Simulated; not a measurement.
# Bands of Ta₃SBr₇ along high-symmetry lines

A single layer of Ta₃SBr₇ with a hexagonal cell, 3.4 Å from its lowest to its highest nuclei; a = 6.968 Å in the plane. The bands below were computed with PBEsol and spin–orbit coupling (a plane-wave cutoff of 420 eV and 6 × 6 × 1 k-points). Zero is the top of the valence band.

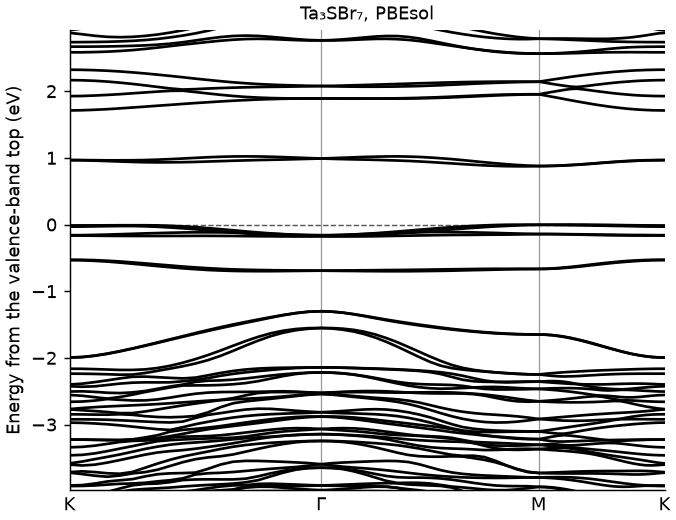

## Read from the plot

1. Where on the path is the highest filled state?
2. Where is the bottom of the conduction band?
3. Is the gap on this path direct, and how large is it?

## Answers

1. Between M and K (about 25 % of the way from M). Another maximum, between K and Γ (about 25 % of the way from K), lies only 11 meV lower.
2. Between M and Γ (about 10 % of the way from M).
3. It is indirect, but only by 2 meV: 0.87 eV.

PBEsol as a rule gives too small a gap, so the measured one is probably larger.

Run time: 21 min on 4 threads of Arm Neoverse V2, shared host (SCF and bands, PBEsol, spin-orbit, Ta3SBr7, 11 atoms, k-mesh 6×6×1, cutoff 420 eV).
